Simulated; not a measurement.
# Heat capacity of NbAs from its phonons

NbAs (space group I4₁md, No. 109), with a = 3.418 Å and c = 11.529 Å. The phonons behind the curve were computed with LDA by linear response on a 4 × 4 × 4 mesh of wavevectors (a plane-wave cutoff of 420 eV and 16 × 16 × 16 k-points), at the computed lattice constants.

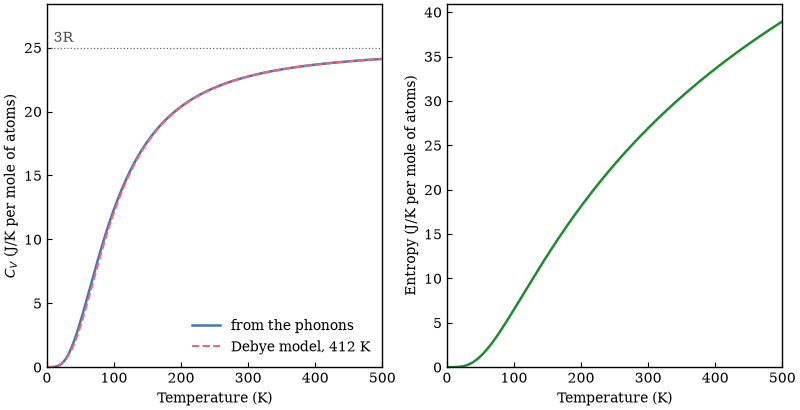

At 300 K the heat capacity is 22.7 J/K per mole of atoms, 91 % of the classical 3R = 24.9. It passes half of the classical value at 101 K. The highest phonon frequency is 309 cm⁻¹, which corresponds to 444 K: far below that temperature the stiffest modes are hardly excited. The dashed line is a Debye model with 412 K, taken from the second moment of the spectrum. It departs most near 62 K, where it is 0.4 J/K lower than the sum over the computed modes. The vibrational entropy at 300 K is 26.9 J/K per mole of atoms. All of this is harmonic, at constant volume.

The run (DFPT phonons, LDA, NbAs, 4 atoms, k-mesh 16×16×16, cutoff 420 eV, q-mesh 4×4×4) took 53 s on 1 × NVIDIA GB200 with 16 threads of Arm Neoverse V2, shared host.
